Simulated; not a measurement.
# Dielectric function of KCl

Sylvite (KCl) in the cubic space group Fm3̄m, with a = 6.243 Å. The program computed the response with PBEsol, for independent particles, on a mesh of 10 × 10 × 10 k-points with the bands interpolated in between, with Gaussian lines of 0.17 eV full width.

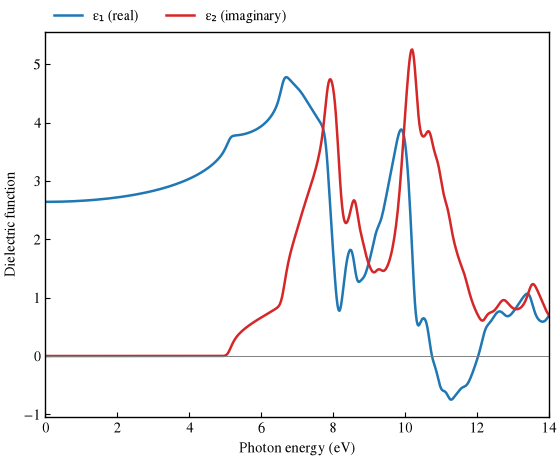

## Questions

1. What refractive index does the plot give for light well below the gap?
2. At which photon energy is ε₂ largest?

## Answers

1. √2.64 = 1.62.
2. At 10.2 eV.

The attraction between electron and hole is left out; with a gap this wide it binds excitons that shape the first part of a measured spectrum. Local fields are left out too. PBEsol as a rule gives too small a gap, so direct absorption probably starts at a higher energy in the real crystal.

Run time: 3 s on 4 threads of Intel Xeon 6975P-C (Granite Rapids), shared host (SCF, optical response and bands, PBEsol, KCl, 2 atoms, k-mesh 6×6×6, cutoff 420 eV, dense mesh 10×10×10).
